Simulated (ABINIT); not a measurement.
## Run report: TlCl, optical-spectrum calculation (part 1 of 2)

System: TlCl (Pm-3m, 2 atoms in the cell).
Method: Kohn-Sham DFT of a periodic cell, PBE, PseudoDojo NC SR PBE v0.4.1 standard, no spin polarisation (ABINIT 10.8.3).

The structure derives from an entry of the Crystallography Open Database.

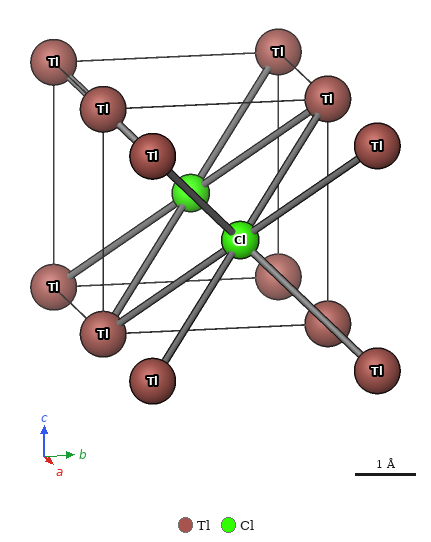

The input geometry (ball-and-stick view of the cell of the calculation, repeated 2 × 1 × 1, seen slightly off an axis).

### Input file
```
# Datasets
ndtset 3

# Pseudopotentials
pp_dirpath "./"
pseudos "Tl.upf, Cl.upf"

# Structure
acell 7.2452099618 7.2452099618 7.2452099618
rprim
     1.0000000000     0.0000000000     0.0000000000
     0.0000000000     1.0000000000     0.0000000000
     0.0000000000     0.0000000000     1.0000000000
ntypat 2
znucl 81 17
natom 2
typat 1 2
xred
            0.0            0.0            0.0
            1/2            1/2            1/2

# Plane-wave basis
ecut 26.0

# k points
ngkpt 8 8 8
nshiftk 1
shiftk 0.5 0.5 0.5
istwfk *1

# Exchange and correlation
ixc 11

# Bands and occupations
occopt 1

# SCF cycle
nstep 80
diemac 6.0

# Output
iomode 3
prteig 0
prtebands 0

# Dataset 1: ground state
nband1 10
tolvrs1 1.0e-12
prtden1 1
prtwf1 0
kptopt1 1

# Dataset 2: empty bands at fixed density
iscf2 -2
getden2 1
nband2 26
nbdbuf2 4
tolwfr2 1.0e-12
nstep2 120
prtden2 0
kptopt2 1

# Dataset 3: wave functions and velocity matrix elements in the full zone
optdriver3 8
wfk_task3 "wfk_optics_fullbz"
getwfk3 2
nband3 22
kptopt3 1
prtevk3 1
inclvkb3 2
```

### File optic.abi
```
&FILES
 ddkfile_1 = 'runo_DS3_1_EVK.nc',
 ddkfile_2 = 'runo_DS3_2_EVK.nc',
 ddkfile_3 = 'runo_DS3_3_EVK.nc',
 wfkfile = 'runo_DS3_WFK.nc'
/
&PARAMETERS
 broadening = 0.001837,
 domega = 0.002,
 maxomega = 0.8,
 scissor = 0.036749,
 tolerance = 0.002
/
&COMPUTATIONS
 num_lin_comp = 1,
 lin_comp = 11,
 num_nonlin_comp = 0
/
```

Command:
```bash
abinit run.abi > log 2>&1
optic optic.abi > optic.log 2>&1
```

### The program's output
```
.Version 10.8.3 of ABINIT
 DATASET    1 : space group Pm -3 m (#221); Bravais cP (primitive cubic)
================================================================================
 Values of the parameters that define the memory need for DATASET  1.
     intxc =       0    ionmov =       0      iscf =       7    lmnmax =       6
     lnmax =       6     mgfft =      36  mpssoang =       3    mqgrid =    3001
     natom =       2  nloc_mem =       1    nspden =       1   nspinor =       1
    nsppol =       1      nsym =      48    n1xccc =    2501    ntypat =       2
    occopt =       1   xclevel =       2
       mpw =        2430          nfft =       46656          nkpt =          20
================================================================================
================================================================================

 DATASET    2 : space group Pm -3 m (#221); Bravais cP (primitive cubic)
================================================================================
 Values of the parameters that define the memory need for DATASET  2.
     intxc =       0    ionmov =       0      iscf =      -2    lmnmax =       6
     lnmax =       6     mgfft =      36  mpssoang =       3    mqgrid =    3001
     natom =       2  nloc_mem =       1    nspden =       1   nspinor =       1
    nsppol =       1      nsym =      48    n1xccc =    2501    ntypat =       2
    occopt =       1   xclevel =       2
       mpw =        2430          nfft =       46656          nkpt =          20
================================================================================
================================================================================

 DATASET    3 : space group Pm -3 m (#221); Bravais cP (primitive cubic)
================================================================================
 Values of the parameters that define the memory need for DATASET  3.
     intxc =       0    ionmov =       0      iscf =       7    lmnmax =       6
     lnmax =       6     mgfft =      36  mpssoang =       3    mqgrid =    3001
     natom =       2  nloc_mem =       1    nspden =       1   nspinor =       1
    nsppol =       1      nsym =      48    n1xccc =    2501    ntypat =       2
    occopt =       1   xclevel =       2
       mpw =        2430          nfft =       46656          nkpt =          20
================================================================================
================================================================================

--------------------------------------------------------------------------------
------------- Echo of variables that govern the present computation ------------
--------------------------------------------------------------------------------
 -outvars: echo values of preprocessed input variables --------
            acell      7.2452099618E+00  7.2452099618E+00  7.2452099618E+00 Bohr
              amu      2.04383300E+02  3.54527000E+01
           diemac      6.00000000E+00
             ecut      2.60000000E+01 Hartree
           getden1          0
           getden2          1
           getden3          0
           getwfk1          0
           getwfk2          0
           getwfk3          2
             iscf1          7
             iscf2         -2
             iscf3          7
              ixc          11
           jdtset        1    2    3
         kptrlatt        8    0    0      0    8    0      0    0    8
          kptrlen      5.79616797E+01
            natom           2
            nband1         10
            nband2         26
            nband3         22
           nbdbuf1          0
           nbdbuf2          4
           nbdbuf3          0
           ndtset           3
            ngfft          36      36      36
             nkpt          20
            nstep1         80
            nstep2        120
            nstep3         80
             nsym          48
           ntypat           2
        optdriver1          0
        optdriver2          0
        optdriver3          8
           prtden1          1
           prtden2          0
           prtden3          1
        prtebands           0
           prteig           0
           prtevk1          0
           prtevk2          0
           prtevk3          1
            prtwf1          0
            prtwf2          1
            prtwf3          1
           shiftk      5.00000000E-01  5.00000000E-01  5.00000000E-01
          spgroup         221
           tolvrs1     1.00000000E-12
           tolvrs2     0.00000000E+00
           tolvrs3     0.00000000E+00
           tolwfr1     0.00000000E+00
           tolwfr2     1.00000000E-12
           tolwfr3     0.00000000E+00
            typat      1  2
         wfk_task1          0
         wfk_task2          0
         wfk_task3          7
           xangst      0.0000000000E+00  0.0000000000E+00  0.0000000000E+00
                       1.9169999987E+00  1.9169999987E+00  1.9169999987E+00
            xcart      0.0000000000E+00  0.0000000000E+00  0.0000000000E+00
                       3.6226049809E+00  3.6226049809E+00  3.6226049809E+00
             xred      0.0000000000E+00  0.0000000000E+00  0.0000000000E+00
                       5.0000000000E-01  5.0000000000E-01  5.0000000000E-01
            znucl       81.00000   17.00000

================================================================================

 chkinp: Checking input parameters for consistency, jdtset=   1.

 chkinp: Checking input parameters for consistency, jdtset=   2.

 chkinp: Checking input parameters for consistency, jdtset=   3.

================================================================================
== DATASET  1 ==================================================================

--- !DatasetInfo
iteration_state: {dtset: 1, }
dimensions: {natom: 2, nkpt: 20, mband: 10, nsppol: 1, nspinor: 1, nspden: 1, mpw: 2430, }
cutoff_energies: {ecut:  26.0, pawecutdg:  -1.0, }
electrons: {nelect:   2.00000000E+01, charge:   0.00000000E+00, occopt:   1.00000000E+00, tsmear:   1.00000000E-02, }
meta: {optdriver: 0, ionmov: 0, optcell: 0, iscf: 7, paral_kgb: 0, }
...

 Exchange-correlation functional for the present dataset will be:
  GGA: Perdew-Burke-Ernzerhof functional - ixc=11
  J.P.Perdew, K.Burke, M.Ernzerhof, PRL 77, 3865 (1996)

 Real(R)+Recip(G) space primitive vectors, cartesian coordinates (Bohr,Bohr^-1):
 R(1)=  7.2452100  0.0000000  0.0000000  G(1)=  0.1380222  0.0000000  0.0000000
 R(2)=  0.0000000  7.2452100  0.0000000  G(2)=  0.0000000  0.1380222  0.0000000
 R(3)=  0.0000000  0.0000000  7.2452100  G(3)=  0.0000000  0.0000000  0.1380222
 Unit cell volume ucvol=  3.8032329E+02 bohr^3
 Angles (23,13,12)=  9.00000000E+01  9.00000000E+01  9.00000000E+01 degrees

 getcut: wavevector=  0.0000  0.0000  0.0000  ngfft=  36  36  36
         ecut(hartree)=     26.000   => boxcut(ratio)=   2.16471

--- Pseudopotential description ------------------------------------------------
- pspini: atom type   1  psp file is ./Tl.upf
  81.00000  13.00000  171031                  znucl, zion, pspdat
12 -101130 2 -1 2032                          pspcod,pspxc,lmax,lloc,mmax
     nproj     2     2     2

- pspini: atom type   2  psp file is ./Cl.upf
  17.00000   7.00000  171031                  znucl, zion, pspdat
12 -101130 2 -1 1028                          pspcod,pspxc,lmax,lloc,mmax
     nproj     2     2     2

   9.30406667E+02                                ecore*ucvol(ha*bohr**3)
--------------------------------------------------------------------------------

================================================================================

--- !BeginCycle
iteration_state: {dtset: 1, }
solver: {iscf: 7, nstep: 80, nline: 4, wfoptalg: 0, }
tolerances: {tolvrs: 1.00E-12, }
...

     iter   Etot(hartree)      deltaE(h)  residm     vres2
 ETOT  1  -75.833855029508    -7.583E+01 4.099E-01 1.136E+03
 ETOT  2  -76.927109501383    -1.093E+00 1.894E-01 1.556E+03
 ETOT  3  -77.246842609842    -3.197E-01 7.616E-03 1.296E+02
 ETOT  4  -77.253854755785    -7.012E-03 5.437E-05 1.065E+02
 ETOT  5  -77.274682042994    -2.083E-02 3.159E-04 1.231E+01
 ETOT  6  -77.276430751959    -1.749E-03 1.138E-05 3.319E+00
 ETOT  7  -77.277143645866    -7.129E-04 1.085E-05 2.444E-03
 ETOT  8  -77.277144780922    -1.135E-06 5.630E-08 5.826E-04
 ETOT  9  -77.277144869443    -8.852E-08 2.495E-09 7.443E-06
 ETOT 10  -77.277144870383    -9.401E-10 3.240E-11 3.851E-07
 ETOT 11  -77.277144870471    -8.734E-11 2.465E-12 6.640E-10
 ETOT 12  -77.277144870472    -1.549E-12 3.167E-14 4.165E-11
 ETOT 13  -77.277144870470     2.288E-12 6.716E-16 6.267E-13

 At SCF step   13       vres2   =  6.27E-13 < tolvrs=  1.00E-12 =>converged.

 Cartesian components of stress tensor (hartree/bohr^3)
  sigma(1 1)= -3.39919119E-05  sigma(3 2)=  0.00000000E+00
  sigma(2 2)= -3.39919119E-05  sigma(3 1)=  0.00000000E+00
  sigma(3 3)= -3.39919119E-05  sigma(2 1)=  0.00000000E+00
```
